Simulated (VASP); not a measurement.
# Bands of CoO along high-symmetry lines by spin

CoO, cubic, space group Fm3̄m (No. 225), with a = 4.175 Å. Computed with PBEsol+U in VASP (11 × 11 × 11 k-points). The cell of 2 atoms carries a moment of 3.00 μB. Zero is the Fermi level, the same for both spins.

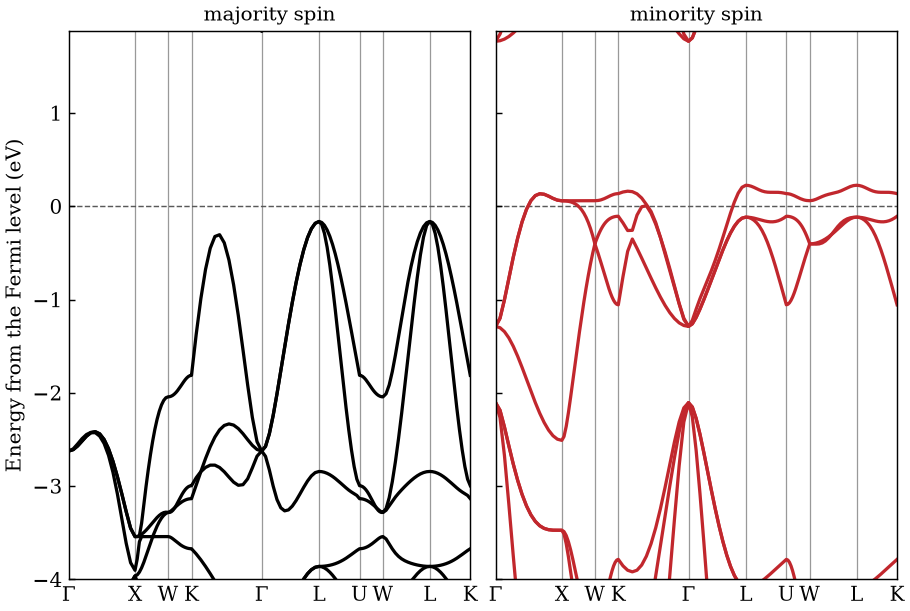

The majority spin has a gap of 2.04 eV at the Fermi level on these lines, from −0.16 to 1.88 eV. Two minority bands cross the Fermi level. So on these lines only one spin has states at the Fermi level, the mark of a half-metal. The bands are those of this one magnetic state; whether another order of the moments lies lower isn't tested here.

Measured cost: 68 s on 2 MPI ranks of AMD EPYC 7R43 (Zen 3), shared host (VASP, SCF and bands, PBEsol+U, spin-polarised, CoO, 2 atoms, k-mesh 11×11×11, cutoff 520 eV).
